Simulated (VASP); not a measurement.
# NiO: density of states

NiO, cubic, space group Fm3̄m (No. 225), with a = 4.112 Å. A PBEsol+U calculation with U = 5 eV on Ni d in VASP (14 × 14 × 14 k-points). The cell was relaxed with PBEsol+U. Zero is the top of the valence band.

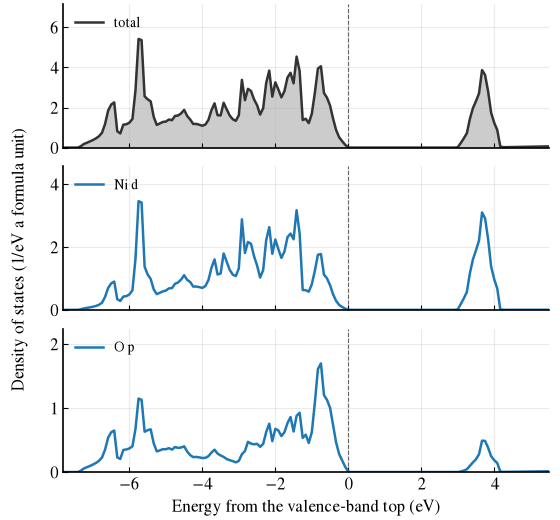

On the mesh of the run the filled and the empty states are 3.00 eV apart. From about −7.3 eV up to zero the filled states follow one another without a break and hold 14 electrons a formula unit; taken together they are mostly Ni d (about 60 %), then O p (25 %). The uppermost eV alone is a mix of O p (45 %) and Ni d (40 %). The run's other 2 electrons a formula unit lie deeper. In the first eV above the gap the states are mostly Ni d (about 80 %). How well PBEsol+U does for the gap depends on U; it often stays below the measured one. The moments, up to 1.7 μB an atom, cancel, and both spins have the same total. The cell that ran holds 4 atoms. Shares are parts of the total, and like the curves by orbital they count only what lies inside spheres round the atoms. NiO is reported in other crystal structures too.

Cost of the run (VASP, SCF and DOS, PBEsol+U, spin-polarised, NiO, 4 atoms, k-mesh 14×14×14, cutoff 520 eV): 84 s of wall time on 4 MPI ranks of Intel Xeon 6975P-C (Granite Rapids), shared host.
